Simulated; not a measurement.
# As2H2 (singlet): the correlation ladder, cc-pVDZ, part 2 of 2

Gaussian basis; cc-pVDZ, core rule «outside noble gas», up to 28 orbitals frozen. Earlier steps stand in the parts before.

## 7. CCSDT(Q) on RHF

The input, in.yaml:

```yaml
crystal:
  periodic: [false, false, false]
  atoms:
    - {symbol: As, position_ang: [0.014278, -0.034459, 1.204926]}
    - {symbol: As, position_ang: [0.014281, 0.034458, -1.204926]}
    - {symbol: H, position_ang: [-1.061382, 1.049446, 1.305639]}
    - {symbol: H, position_ang: [-1.061448, -1.049378, -1.305639]}
basis:
  gaussian: {orbitals: cc-pVDZ}
magnetization: {spin_polarized: false}
correlation: {method: ccsdt_q, electrons: outside_noble_gas}
```

Command:

```bash
$ dft run in.yaml --threads 1 --pin off --events-out ev --progress --plain --max-ram 2393MiB
```

Standard output (excerpt; [...] marks lines left out):

```text
Functional definition: HF
  name "HF"
  cite "Fock, Z. Phys. 61, 126 (1930) doi:10.1007/BF01340294"
  parent pbe
[...]
1291 factors; integrals over basis functions are off by at most 1.3e-7 eV
[...]
mean field -121618.53315022 eV, -4469.3986572680 hartree, gradient 1.4e-6 eV, S^2 0.000000; 5 other end points of the search recorded, 0 dependent functions left out; unrestricted orbitals would lower it
[...]
determinant -121618.53315022 eV, -4469.3986572680 hartree, with singles and doubles -121626.09961733 eV, -4469.6767198057 hartree
determinant -121618.50087203 eV, -4469.3974710663 hartree, with singles and doubles -121626.11295534 eV, -4469.6772099685 hartree
determinant -121618.53315022 eV, -4469.3986572680 hartree, with singles and doubles -121626.10674281 eV, -4469.6769816620 hartree
determinant -121618.50087203 eV, -4469.3974710663 hartree, with singles and doubles -121626.11914060 eV, -4469.6774372724 hartree
[...]
unrestricted determinant -121620.97988767 eV, -4469.4885732108 hartree, S^2 1.0377
28 core orbitals not correlated: weight in the atoms' cores, before any rotation towards them, 1.000 or more for the frozen orbitals, at most 0.000 for the correlated occupied ones
reference -121618.53315022 eV, -4469.3986572680 hartree; 6, 6 occupied and 30, 30 virtual orbitals, 1291 factors
second order -6.34490765 eV of doubles, -0.00000000 eV of singles
cycle   1  -6.84620491 eV  change   -5.6e-1 eV  update   1.4e-1
[...]
cycle  20  -8.42576590 eV  change   -2.0e-7 eV  update   7.4e-7
perturbative correction -0.09295295 eV, -0.0034159578 hartree
WARN: these amplitudes may be one of several solutions (largest doubles amplitude 1.01, level shift 0.17 eV)
Total energy: -121627.05186906 eV, -4469.7117144112 hartree
```

Wall time 18 s (1 thread of Intel Xeon Platinum 8488C, shared host); peak memory 0.27 GiB.

From the report: correlation -8.5187 eV; T1 0.056; largest double amplitude 1.01. The report flags that the cluster equations may have other roots.

## 8. CCSDT(Q) on UHF

Edit in.yaml of step 7 so:

```diff
@@ -9,3 +9,3 @@
   gaussian: {orbitals: cc-pVDZ}
-magnetization: {spin_polarized: false}
+magnetization: {spin_polarized: true, initial_magnetization: 0}
 correlation: {method: ccsdt_q, electrons: outside_noble_gas}
```

Launched as before.

Standard output (excerpt; [...] marks lines left out):

```text
Functional definition: HF
  name "HF"
  cite "Fock, Z. Phys. 61, 126 (1930) doi:10.1007/BF01340294"
  parent pbe
[...]
1291 factors; integrals over basis functions are off by at most 1.3e-7 eV
[...]
mean field -121620.97988767 eV, -4469.4885732109 hartree, gradient 2.6e-6 eV, S^2 1.037678; 19 other end points of the search recorded, 0 dependent functions left out
determinant -121620.97988767 eV, -4469.4885732109 hartree, with singles and doubles -121626.81739844 eV, -4469.7030977747 hartree
determinant -121618.96017445 eV, -4469.4143501191 hartree, with singles and doubles -121626.06686439 eV, -4469.6755161572 hartree
determinant -121618.71287880 eV, -4469.4052621713 hartree, with singles and doubles -121625.96675270 eV, -4469.6718371205 hartree
determinant -121618.57804486 eV, -4469.4003071154 hartree, with singles and doubles -121624.61065783 eV, -4469.6220015531 hartree
[...]
determinant -121618.53315022 eV, -4469.3986572680 hartree, with singles and doubles -121626.09778181 eV, -4469.6766523514 hartree
determinant -121618.50087203 eV, -4469.3974710663 hartree, with singles and doubles -121626.11198617 eV, -4469.6771743521 hartree
28 core orbitals not correlated: weight in the atoms' cores, before any rotation towards them, 1.000 or more for the frozen orbitals, at most 0.000 for the correlated occupied ones
reference -121620.97988767 eV, -4469.4885732109 hartree; 6, 6 occupied and 30, 30 virtual orbitals, 1291 factors
second order -4.82734731 eV of doubles, -0.00000000 eV of singles
cycle   1  -5.53788966 eV  change   -7.1e-1 eV  update   8.0e-2
[...]
cycle  37  -6.03896478 eV  change    6.1e-7 eV  update   1.5e-6
perturbative correction -0.01042101 eV, -0.0003829651 hartree
WARN: the results are in doubt because among natural orbitals the method converges to other amplitudes
Total energy: -121627.02927346 eV, -4469.7108840383 hartree
In doubt: among natural orbitals the method converges to other amplitudes
```

It took 84 s on 1 thread of Intel Xeon Platinum 8488C, shared host; peak memory 0.42 GiB.

From the report: ⟨S²⟩ of the determinant 1.038 (pure singlet: 0.00); correlation -6.0494 eV; T1 0.018; largest double amplitude 0.06. The determinant of CCSDT(Q) (⟨S²⟩ 1.04) is far from a pure spin state, so its energy mixes those of several spin states; high orders of coupled cluster remove much of that, low ones don't. Mind the lines of doubt at the end of the log.

## 9. CASSCF and MRCISD+Q, 12 electrons in 10 orbitals

Edit in.yaml of step 8 so:

```diff
@@ -9,3 +9,2 @@
   gaussian: {orbitals: cc-pVDZ}
-magnetization: {spin_polarized: true, initial_magnetization: 0}
-correlation: {method: ccsdt_q, electrons: outside_noble_gas}
+correlation: {method: fic_mrcisd_q, electrons: outside_noble_gas, active_space: {window: {electrons: 12, orbitals: 10}, shells: [{species: As, l: s, shell: 4}, {species: As, l: p, shell: 4}, {species: H, l: s, shell: 1}]}}
```

Same command.

Standard output (excerpt; [...] marks lines left out):

```text
Functional definition: HF
  name "HF"
  cite "Fock, Z. Phys. 61, 126 (1930) doi:10.1007/BF01340294"
  parent pbe
[...]
1291 factors; integrals over basis functions are off by at most 1.3e-7 eV
[...]
mean field -121618.53315022 eV, -4469.3986572680 hartree, gradient 1.4e-6 eV, S^2 0.000000; 5 other end points of the search recorded, 0 dependent functions left out; unrestricted orbitals would lower it
reference -121618.53315022 eV, -4469.3986572680 hartree; 34, 34 occupied and 30, 30 virtual orbitals, 1291 factors
state -121622.33721305 eV, -4469.5384539985 hartree
contracted CI cycle   1: correlation 0.00000000 eV, 0.0000000000 hartree, residual 1.52e1 eV
contracted CI cycle   2: correlation -4.13381926 eV, -0.1519150557 hartree, residual 2.90e0 eV
contracted CI cycle   3: correlation -4.28000055 eV, -0.1572871192 hartree, residual 5.18e-1 eV
contracted CI cycle   4: correlation -4.28484309 eV, -0.1574650791 hartree, residual 1.17e-1 eV
contracted CI cycle   5: correlation -4.28508355 eV, -0.1574739158 hartree, residual 2.71e-2 eV
contracted CI cycle   6: correlation -4.28509586 eV, -0.1574743682 hartree, residual 5.85e-3 eV
contracted CI cycle   7: correlation -4.28509640 eV, -0.1574743881 hartree, residual 1.31e-3 eV
contracted CI cycle   8: correlation -4.28509642 eV, -0.1574743891 hartree, residual 2.81e-4 eV
state -121622.33721305 eV, -4469.5384539985 hartree; corrected -121626.99454928 eV, -4469.7096079480 hartree
Total energy: -121626.99454928 eV, -4469.7096079480 hartree
Checks for a lower state left out: starts, orbital_swaps
```

Wall time 14 s (1 thread of Intel Xeon Platinum 8488C, shared host); peak memory 0.59 GiB.

From the report: 22,100 determinants; active occupations 1.99, 1.99, 1.97, 1.97, 1.95, 1.01, 0.99, 0.05, 0.04, 0.03.

## 10. CASSCF and NEVPT4(SD), 12 electrons in 10 orbitals

The input, in.yaml:

```yaml
crystal:
  periodic: [false, false, false]
  atoms:
    - {symbol: As, position_ang: [0.014278, -0.034459, 1.204926]}
    - {symbol: As, position_ang: [0.014281, 0.034458, -1.204926]}
    - {symbol: H, position_ang: [-1.061382, 1.049446, 1.305639]}
    - {symbol: H, position_ang: [-1.061448, -1.049378, -1.305639]}
basis:
  gaussian: {orbitals: cc-pVDZ}
correlation: {method: fic_nevpt4_sd, electrons: outside_noble_gas, active_space: {window: {electrons: 12, orbitals: 10}, shells: [{species: As, l: s, shell: 4}, {species: As, l: p, shell: 4}, {species: H, l: s, shell: 1}]}}
```

Launched as before.

Standard output (excerpt; [...] marks lines left out):

```text
Functional definition: HF
  name "HF"
  cite "Fock, Z. Phys. 61, 126 (1930) doi:10.1007/BF01340294"
  parent pbe
[...]
1291 factors; integrals over basis functions are off by at most 1.3e-7 eV
[...]
mean field -121618.53315022 eV, -4469.3986572680 hartree, gradient 1.4e-6 eV, S^2 0.000000; 5 other end points of the search recorded, 0 dependent functions left out; unrestricted orbitals would lower it
reference -121618.53315022 eV, -4469.3986572680 hartree; 34, 34 occupied and 30, 30 virtual orbitals, 1291 factors
state -121622.33721305 eV, -4469.5384539985 hartree
state -121622.33721305 eV, -4469.5384539985 hartree; corrected -121626.92393295 eV, -4469.7070128460 hartree
Total energy: -121626.92393295 eV, -4469.7070128460 hartree
Checks for a lower state left out: starts, orbital_swaps
```

Wall time 14 s (1 thread of Intel Xeon Platinum 8488C, shared host); peak memory 0.59 GiB.

From the report: 22,100 determinants; active occupations 1.99, 1.99, 1.97, 1.97, 1.95, 1.01, 0.99, 0.05, 0.04, 0.03.

## 11. CASSCF and NEVPT2, 12 electrons in 10 orbitals

The input, in.yaml:

```yaml
crystal:
  periodic: [false, false, false]
  atoms:
    - {symbol: As, position_ang: [0.014278, -0.034459, 1.204926]}
    - {symbol: As, position_ang: [0.014281, 0.034458, -1.204926]}
    - {symbol: H, position_ang: [-1.061382, 1.049446, 1.305639]}
    - {symbol: H, position_ang: [-1.061448, -1.049378, -1.305639]}
basis:
  gaussian: {orbitals: cc-pVDZ}
correlation: {method: sc_nevpt2, electrons: outside_noble_gas, active_space: {window: {electrons: 12, orbitals: 10}, shells: [{species: As, l: s, shell: 4}, {species: As, l: p, shell: 4}, {species: H, l: s, shell: 1}]}}
```

Launched as before.

Standard output (excerpt; [...] marks lines left out):

```text
Functional definition: HF
  name "HF"
  cite "Fock, Z. Phys. 61, 126 (1930) doi:10.1007/BF01340294"
  parent pbe
[...]
1291 factors; integrals over basis functions are off by at most 1.3e-7 eV
[...]
mean field -121618.53315022 eV, -4469.3986572680 hartree, gradient 1.4e-6 eV, S^2 0.000000; 5 other end points of the search recorded, 0 dependent functions left out; unrestricted orbitals would lower it
reference -121618.53315022 eV, -4469.3986572680 hartree; 34, 34 occupied and 30, 30 virtual orbitals, 1291 factors
state -121622.33721305 eV, -4469.5384539985 hartree
state -121622.33721305 eV, -4469.5384539985 hartree; corrected -121625.97799093 eV, -4469.6722501178 hartree
Total energy: -121625.97799093 eV, -4469.6722501178 hartree
Checks for a lower state left out: starts, orbital_swaps
```

Run time: 10 s. Hardware: 1 thread of Intel Xeon Platinum 8488C, shared host; peak memory 0.3 GiB.

From the report: 22,100 determinants; active occupations 1.99, 1.99, 1.97, 1.97, 1.95, 1.01, 0.99, 0.05, 0.04, 0.03.

## 12. Natural occupations

Natural occupations of the CASSCF valence state about the gap (report; correlated orbitals 2 to 10): 1.992, 1.968, 1.967, 1.953, 1.013, 0.991, 0.052, 0.036, 0.033. The count of effectively unpaired electrons, Σ n²(2 − n)², is 2.04; a single determinant of this spin has 0.

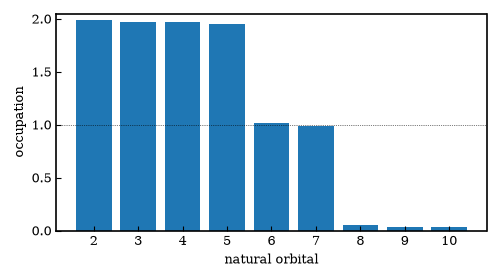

Natural occupations of the CASSCF valence state.

## 13. The ladder

No level here is safe as a reference; RCCSDT(Q) serves as a yardstick only. Rows without a time are mean-field rows or come out of runs for another level: lower rungs of the coupled-cluster runs, CASSCF and MRCISD of the multireference runs, or the Hartree-Fock search.

Differences are taken before rounding.

```tsv
method	energy from the lowest RHF (kcal/mol)	from RCCSDT(Q) (kcal/mol)	time
RHF	0.00	+196.45	
UHF	-56.42	+140.03	
RMP2	-146.32	+50.13	
UMP2	-167.74	+28.71	
CISD	-149.26	+47.18	3.2 s
RCCSD	-174.65	+21.80	
UCCSD	-191.04	+5.41	
RCCSD(T)	-191.80	+4.65	10 s
UCCSD(T)	-194.95	+1.50	42 s
BCCD(T)	-191.73	+4.72	9.5 s
RCCSDT	-194.31	+2.14	
UCCSDT	-195.69	+0.76	
RCCSDT(Q)	-196.45	0	18 s
UCCSDT(Q)	-195.93	+0.52	84 s
CASSCF valence	-87.73	+108.72	
NEVPT2 valence	-171.68	+24.76	10 s
NEVPT4(SD) valence	-193.50	+2.95	14 s
MRCISD valence	-186.54	+9.91	
MRCISD+Q valence	-195.13	+1.32	14 s
```

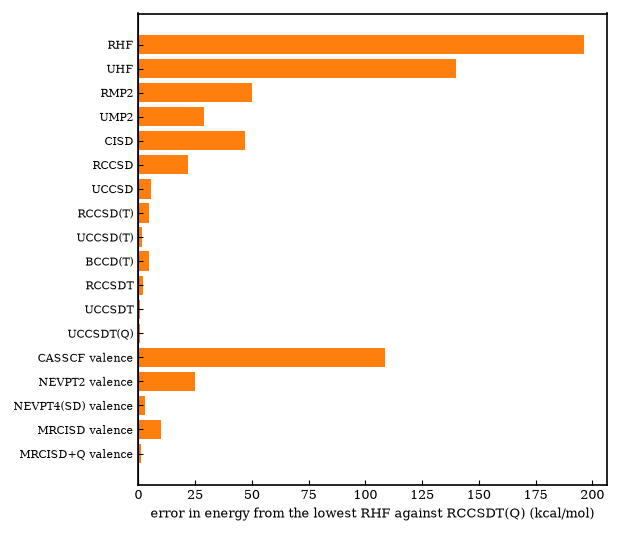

Error of each method against RCCSDT(Q).

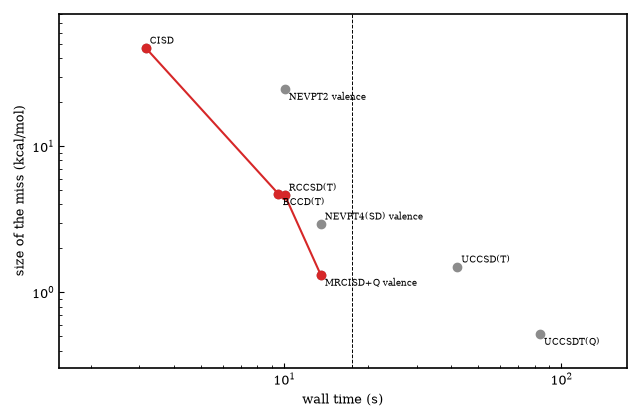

Miss against cost. Red marks the levels that no quicker level drawn beats (of those quicker than the yardstick), and the dashed line is the time of RCCSDT(Q). Times are from a shared host.

The program flags RCCSD(T), BCCD(T), RCCSDT(Q), UCCSDT(Q) as in doubt (see the logs), so the zero of the table is itself unsure.

## 14. Summary of results

What follows sums up all 2 parts.

| quantity | value |
| --- | --- |
| RCCSDT(Q) from the RHF energy | -8.5188 eV |
| RMP2 from RCCSDT(Q) | +50.13 kcal/mol |
| UMP2 from RCCSDT(Q) | +28.71 kcal/mol |
| RCCSD from RCCSDT(Q) | +21.80 kcal/mol |
| RCCSD(T) from RCCSDT(Q) | +4.65 kcal/mol |
| UCCSD(T) from RCCSDT(Q) | +1.50 kcal/mol |
| UCCSDT(Q) from RCCSDT(Q) | +0.52 kcal/mol |
| NEVPT2 valence from RCCSDT(Q) | +24.76 kcal/mol |
| NEVPT4(SD) valence from RCCSDT(Q) | +2.95 kcal/mol |
| MRCISD+Q valence from RCCSDT(Q) | +1.32 kcal/mol |
| T1 diagnostic | 0.042 |
| effectively unpaired electrons | 2.04 |

In words: RCCSD(T) lands +4.65 kcal/mol from the yardstick (2.4 % of the correlation energy). CCSD(T) misses by +4.65 kcal/mol on the restricted determinant and by +1.50 kcal/mol on the unrestricted one; the two need not hold the same state or core. With 2.0 effectively unpaired electrons against 0 the state is strongly multireference. Warnings: restricted reference is unstable; spin contamination; large T1 diagnostic.
